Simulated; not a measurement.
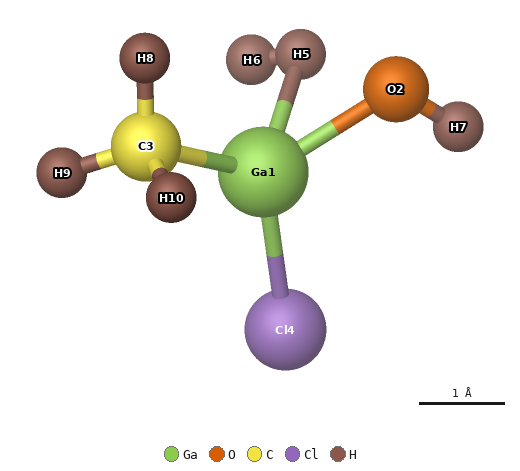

*The structure as given in the input (ball-and-stick view, seen at a tilt; atoms are numbered from 1 in the order of the input). Sticks mark near contacts.*

Bond lengths as drawn: Cl–Ga 2.16 Å, C–Ga 1.96 Å, C–H 1.09 to 1.10 Å, Ga–H 1.90 Å, Ga–O 1.85 Å, H–H 0.64 Å and H–O 0.96 Å.

# Run report: CH₆ClGaO, geometry relaxation (part 1 of 2)

- system: CH₆ClGaO
- method: RKS PBE0-D4/def2-TZVP

The geometry is a transition state displaced along its imaginary mode. The reaction was set up to form Ga1–H6 and O2–H5 and to break Ga1–O2 and H5–H6 (atoms counted from 1 in the order of the input); sticks are drawn by distance alone. Figures and captions count atoms from 1; the log counts them from 0 in places.

## Input
```yaml
crystal:
  periodic: [false, false, false]
  atoms:
    - {symbol: Ga, position_ang: [-0.382275, 0.130538, -0.229961]}
    - {symbol: O, position_ang: [0.795149, 1.093833, -1.290396]}
    - {symbol: C, position_ang: [0.196999, -1.481423, 0.716031]}
    - {symbol: Cl, position_ang: [-2.425087, 0.511886, -0.807597]}
    - {symbol: H, position_ang: [0.398817, 1.801836, 0.219539]}
    - {symbol: H, position_ang: [0.109382, 1.766557, 0.794338]}
    - {symbol: H, position_ang: [0.367028, 1.608792, -1.975788]}
    - {symbol: H, position_ang: [1.244279, -1.400472, 1.004937]}
    - {symbol: H, position_ang: [-0.407756, -1.738230, 1.584017]}
    - {symbol: H, position_ang: [0.103363, -2.293318, -0.015120]}
basis:
  gaussian: {orbitals: def2-TZVP}
hamiltonian: {xc: pbe0, dispersion: d4}
relax: {f_tol: 0.005, max_steps: 200}
```

Launch command:
```bash
dft run in.yaml --threads 8 --pin off --events-out ev --progress --plain --max-ram 19148MiB
```

## Output
```
Functional definition: PBE0
  name "PBE0"
  cite "Adamo & Barone, J. Chem. Phys. 110, 6158 (1999) doi:10.1063/1.478522"
  cite "Perdew, Burke & Ernzerhof, Phys. Rev. Lett. 77, 3865 (1996) doi:10.1103/PhysRevLett.77.3865"
  parent pbe
  parameter a = 0.25
  parameter kappa = 0.804
  parameter beta = 0.06672455060314922
  exchange = (1 - a)*pbe_x(kappa = kappa, mu = beta*pi^2/3) + a*exact_x
  correlation = pbe_c(beta = beta)
1276 factors; their error is unknown
mean field evaluation 1: about -68059.8765 eV, gradient 7.7e1 eV
mean field evaluation 2: about -68041.4342 eV, gradient 1.2e2 eV
mean field evaluation 4: about -68070.4208 eV, gradient 6.8e0 eV
mean field evaluation 8: about -68070.5093 eV, gradient 1.3e-1 eV
mean field evaluation 16: about -68070.7293 eV, gradient 2.5e-4 eV
mean field -68070.72934913 eV, -2501.5531635828 hartree, gradient 3.4e-5 eV, S^2 0.000000; 0 other end points of the search recorded, 0 dependent functions left out
the calculation of the forces begins
reference -68070.72938017 eV, -2501.5531647238 hartree; 34, 34 occupied and 149, 149 virtual orbitals, 1276 factors
relax step   1: F+E_penalty+E_count = -68070.90079171 eV  Δ(F+E_penalty+E_count) = +0.000e0 eV  max|allowed force component| = 6.243e0 eV/Å  Δτ_max = 0.0000 Å  (27 SCF iters, accepted)
these checks for a lower state are left out or cut short: starts, cluster_reference, orbital_swaps, neighbouring_geometries, increment
1276 factors; their error is unknown
mean field -68071.39119764 eV, -2501.5774860670 hartree, gradient 1.5e-5 eV, S^2 0.000000; 0 other end points of the search recorded, 0 dependent functions left out
[... from here on the field's lines of each further geometry are left out, up to the last ...]
relax step   2: F+E_penalty+E_count = -68071.56230539 eV  Δ(F+E_penalty+E_count) = -6.615e-1 eV  max|allowed force component| = 8.481e-1 eV/Å  Δτ_max = 0.1947 Å  (29 SCF iters, accepted)
relax step   3: F+E_penalty+E_count = -68071.77133880 eV  Δ(F+E_penalty+E_count) = -2.090e-1 eV  max|allowed force component| = 7.151e-1 eV/Å  Δτ_max = 0.1934 Å  (30 SCF iters, accepted)
relax step   4: F+E_penalty+E_count = -68071.85261255 eV  Δ(F+E_penalty+E_count) = -8.127e-2 eV  max|allowed force component| = 4.401e-1 eV/Å  Δτ_max = 0.1931 Å  (29 SCF iters, accepted)
relax step   5: F+E_penalty+E_count = -68071.87206497 eV  Δ(F+E_penalty+E_count) = -1.945e-2 eV  max|allowed force component| = 2.062e-1 eV/Å  Δτ_max = 0.1641 Å  (30 SCF iters, accepted)
relax step   6: F+E_penalty+E_count = -68071.87533620 eV  Δ(F+E_penalty+E_count) = -3.271e-3 eV  max|allowed force component| = 1.635e-1 eV/Å  Δτ_max = 0.0838 Å  (29 SCF iters, accepted)
relax step   7: F+E_penalty+E_count = -68071.87712959 eV  Δ(F+E_penalty+E_count) = -1.793e-3 eV  max|allowed force component| = 1.106e-1 eV/Å  Δτ_max = 0.0557 Å  (30 SCF iters, accepted)
relax step   8: F+E_penalty+E_count = -68071.87643984 eV  Δ(F+E_penalty+E_count) = +6.897e-4 eV  max|allowed force component| = 2.404e-1 eV/Å  Δτ_max = 0.0627 Å  (31 SCF iters, rejected (line search))
relax step   9: F+E_penalty+E_count = -68071.87834854 eV  Δ(F+E_penalty+E_count) = -1.219e-3 eV  max|allowed force component| = 2.632e-2 eV/Å  Δτ_max = 0.0303 Å  (31 SCF iters, accepted)
relax step  10: F+E_penalty+E_count = -68071.87855323 eV  Δ(F+E_penalty+E_count) = -2.047e-4 eV  max|allowed force component| = 2.118e-2 eV/Å  Δτ_max = 0.0233 Å  (32 SCF iters, accepted)
relax step  11: F+E_penalty+E_count = -68071.87875177 eV  Δ(F+E_penalty+E_count) = -1.985e-4 eV  max|allowed force component| = 1.145e-1 eV/Å  Δτ_max = 0.0512 Å  (31 SCF iters, accepted)
relax step  12: F+E_penalty+E_count = -68071.87919978 eV  Δ(F+E_penalty+E_count) = -4.480e-4 eV  max|allowed force component| = 3.560e-2 eV/Å  Δτ_max = 0.0155 Å  (32 SCF iters, accepted)
relax step  13: F+E_penalty+E_count = -68071.87927931 eV  Δ(F+E_penalty+E_count) = -7.952e-5 eV  max|allowed force component| = 2.976e-2 eV/Å  Δτ_max = 0.0258 Å  (31 SCF iters, accepted)
relax step  14: F+E_penalty+E_count = -68071.87951753 eV  Δ(F+E_penalty+E_count) = -2.382e-4 eV  max|allowed force component| = 1.125e-2 eV/Å  Δτ_max = 0.0163 Å  (32 SCF iters, accepted)
relax step  15: F+E_penalty+E_count = -68071.87964247 eV  Δ(F+E_penalty+E_count) = -1.249e-4 eV  max|allowed force component| = 1.575e-2 eV/Å  Δτ_max = 0.0249 Å  (31 SCF iters, accepted)
relax step  16: F+E_penalty+E_count = -68071.87970474 eV  Δ(F+E_penalty+E_count) = -6.227e-5 eV  max|allowed force component| = 3.661e-2 eV/Å  Δτ_max = 0.0290 Å  (31 SCF iters, accepted)
relax step  17: F+E_penalty+E_count = -68071.87978911 eV  Δ(F+E_penalty+E_count) = -8.437e-5 eV  max|allowed force component| = 2.806e-2 eV/Å  Δτ_max = 0.0090 Å  (32 SCF iters, accepted)
relax step  18: F+E_penalty+E_count = -68071.87990202 eV  Δ(F+E_penalty+E_count) = -1.129e-4 eV  max|allowed force component| = 1.883e-2 eV/Å  Δτ_max = 0.0224 Å  (30 SCF iters, accepted)
relax step  19: F+E_penalty+E_count = -68071.87998491 eV  Δ(F+E_penalty+E_count) = -8.289e-5 eV  max|allowed force component| = 2.168e-2 eV/Å  Δτ_max = 0.0282 Å  (31 SCF iters, accepted)
relax step  20: F+E_penalty+E_count = -68071.88002114 eV  Δ(F+E_penalty+E_count) = -3.623e-5 eV  max|allowed force component| = 3.024e-2 eV/Å  Δτ_max = 0.0299 Å  (31 SCF iters, accepted)
relax step  21: F+E_penalty+E_count = -68071.88006048 eV  Δ(F+E_penalty+E_count) = -3.933e-5 eV  max|allowed force component| = 2.000e-2 eV/Å  Δτ_max = 0.0039 Å  (32 SCF iters, accepted)
relax step  22: F+E_penalty+E_count = -68071.88009017 eV  Δ(F+E_penalty+E_count) = -2.969e-5 eV  max|allowed force component| = 9.835e-3 eV/Å  Δτ_max = 0.0080 Å  (32 SCF iters, accepted)
relax step  23: F+E_penalty+E_count = -68071.88010344 eV  Δ(F+E_penalty+E_count) = -1.327e-5 eV  max|allowed force component| = 9.365e-3 eV/Å  Δτ_max = 0.0194 Å  (31 SCF iters, accepted)
relax step  24: F+E_penalty+E_count = -68071.88002478 eV  Δ(F+E_penalty+E_count) = +7.866e-5 eV  max|allowed force component| = 4.381e-2 eV/Å  Δτ_max = 0.0464 Å  (30 SCF iters, rejected (line search))
relax step  25: F+E_penalty+E_count = -68071.88013988 eV  Δ(F+E_penalty+E_count) = -3.644e-5 eV  max|allowed force component| = 5.640e-3 eV/Å  Δτ_max = 0.0181 Å  (31 SCF iters, accepted)
relax step  26: F+E_penalty+E_count = -68071.88014732 eV  Δ(F+E_penalty+E_count) = -7.442e-6 eV  max|allowed force component| = 7.668e-3 eV/Å  Δτ_max = 0.0121 Å  (32 SCF iters, accepted)
relax step  27: F+E_penalty+E_count = -68071.88015230 eV  Δ(F+E_penalty+E_count) = -4.981e-6 eV  max|allowed force component| = 7.762e-3 eV/Å  Δτ_max = 0.0092 Å  (32 SCF iters, accepted)
the calculation of the forces begins
reference -68071.71365667 eV, -2501.5893362180 hartree; 34, 34 occupied and 149, 149 virtual orbitals, 1276 factors
relax step  28: F+E_penalty+E_count = -68071.88015519 eV  Δ(F+E_penalty+E_count) = -2.881e-6 eV  max|allowed force component| = 3.834e-3 eV/Å  Δτ_max = 0.0006 Å  (20 SCF iters, accepted)
1276 factors; their error is unknown
mean field evaluation 224: about -68071.7136 eV, gradient 6.1e-5 eV
```

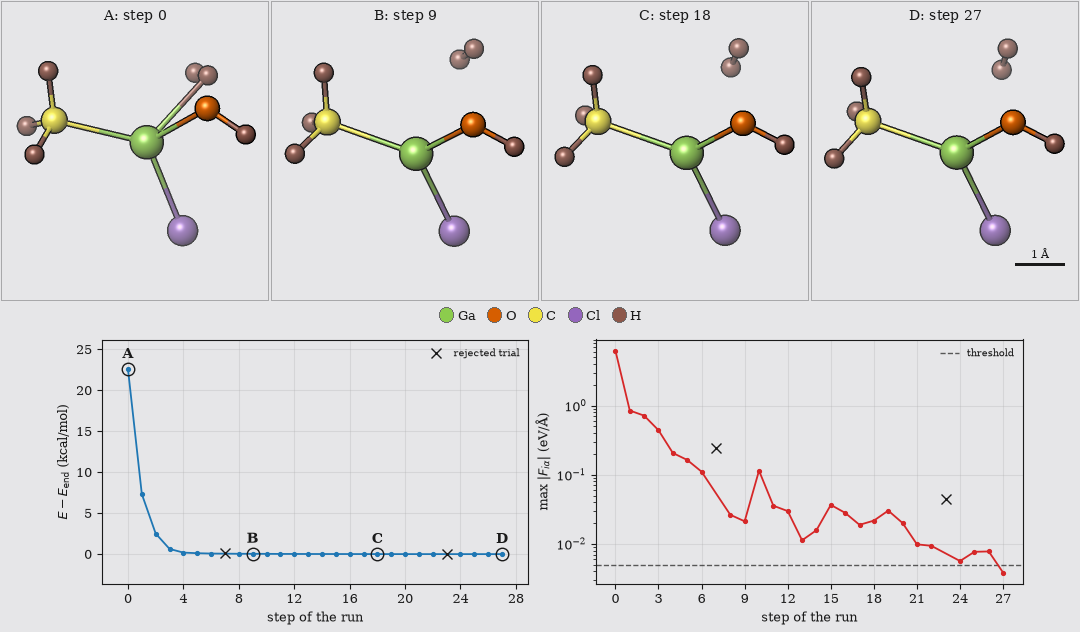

*Frames of the relaxation (ball-and-stick view, seen at a tilt) above the curves, on which the letters mark them (the first geometry is step 0 here and step 1 in the log).*

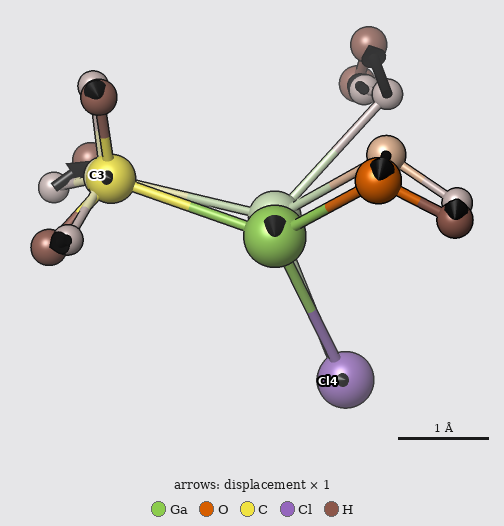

*Start (faint) and end (solid) with the displacements as black arrows, at true length (ball-and-stick view, seen at a tilt). The two geometries are laid on each other by the best rigid fit.*

H5 moves most after the best rigid fit: 0.91 Å. Largest moves by element: H 0.91 Å, O 0.53 Å, Ga 0.47 Å, C 0.13 Å, Cl 0.12 Å. Distances before and after: Ga1–H5 1.899 → 2.811 Å, H5–H6 0.645 → 0.749 Å, Ga1–O2 1.854 → 1.779 Å, Ga1–C3 1.957 → 1.940 Å. Among the angles that change: Ga1–C3–H9 114.5° → 109.9°, Ga1–C3–H10 105.2° → 109.7°, O2–Ga1–Cl4 110.9° → 113.8°. After 27 geometry steps the energy has fallen by 22.6 kcal/mol. The largest force component goes from 6.2 to 0.0038 eV/Å. The line search rejected the trial steps at points 7, 23 (counted from 0) and went back. (Atoms are counted from 1 in the order of the input.)

```
mean field -68071.71362445 eV, -2501.5893350337 hartree, gradient 8.7e-5 eV, S^2 0.000000; 1 other end points of the search recorded, 0 dependent functions left out
the calculation of the forces begins
reference -68071.71365667 eV, -2501.5893362180 hartree; 34, 34 occupied and 149, 149 virtual orbitals, 1276 factors
Total energy: -68071.88018741 eV, -2501.5954561099 hartree
Atom 0 at    -0.311560    -0.064753    -0.643664 Å, force     0.000735     0.000500     0.000312 eV/Å
Atom 1 at     0.806745     0.787403    -1.733892 Å, force    -0.002159    -0.000039    -0.000204 eV/Å
Atom 2 at     0.246378    -1.453196     0.591227 Å, force     0.000360    -0.002940     0.001279 eV/Å
Atom 3 at    -2.373670     0.528647    -0.875101 Å, force     0.000173    -0.000255     0.000067 eV/Å
Atom 4 at     0.458003     2.002871     1.097829 Å, force    -0.001197    -0.000143     0.000292 eV/Å
Atom 5 at    -0.232827     1.941146     1.380139 Å, force     0.000985     0.000282    -0.000417 eV/Å
Atom 6 at     0.368702     1.428617    -2.298516 Å, force     0.001535    -0.000185     0.000290 eV/Å
Atom 7 at     1.333402    -1.478889     0.666753 Å, force    -0.003631     0.000051     0.000046 eV/Å
Atom 8 at    -0.185195    -1.268812     1.575686 Å, force     0.001907    -0.001106    -0.003512 eV/Å
Atom 9 at    -0.110078    -2.423035     0.239538 Å, force     0.001293     0.003834     0.001848 eV/Å
Dipole moment:     0.169167    -0.130114     0.197062 e Å
```

Run time: the PBE0-D4/def2-TZVP run behind this (10 atoms in its input) took 30 s of wall time on 8 threads of Intel Xeon 6975P-C. The host was shared with other jobs. The program was a development build.
